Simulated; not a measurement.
# FeO: magnetic order against temperature

FeO in the tetragonal space group I4/mmm, with a = 3.204 Å and c = 4.167 Å. Classical Heisenberg spins (512 of them), simulated by Monte Carlo with exchange couplings computed with PBEsol with a Hubbard term (U − J = 4.5 eV on Fe, a chosen value on which the result depends).

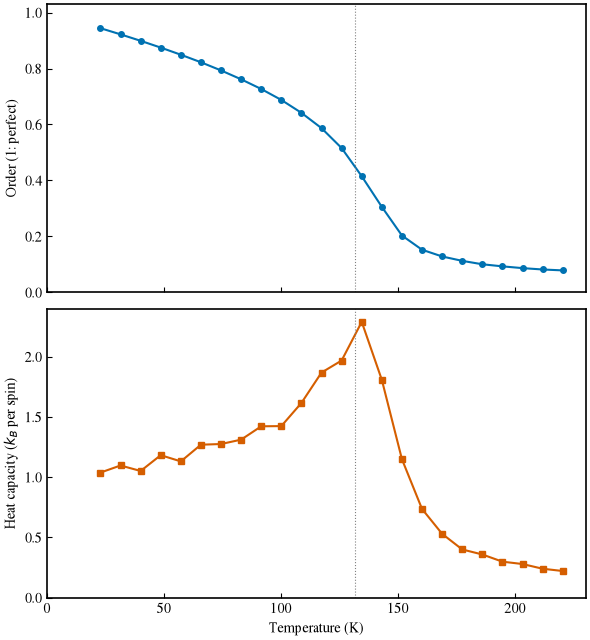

The heat capacity peaks near 132 K, where the antiferromagnetic order breaks down; the grid of temperatures makes this uncertain by some 9 K. Mean-field theory with the same couplings puts the transition at 191 K, about 50 % higher, because it leaves out the fluctuations of neighbouring spins. Couplings and temperature belong to the order that was computed; the real material may order differently. Above the peak a little order remains because the simulated piece of crystal is finite, and the scatter of the points is statistical. Towards low temperature the heat capacity tends to one k_B per spin, not to zero: the spins are classical vectors.

Whether FeO takes this structure at room conditions isn't tested here.

Measured cost: 8.1 min on 2 threads of Arm Neoverse V2, shared host (SCF, exchange couplings and bands, from a saved state, PBEsol+U, spin-polarised, FeO, 4 atoms, k-mesh 8×8×6, cutoff 420 eV). The earlier runs whose files it reads are not counted.
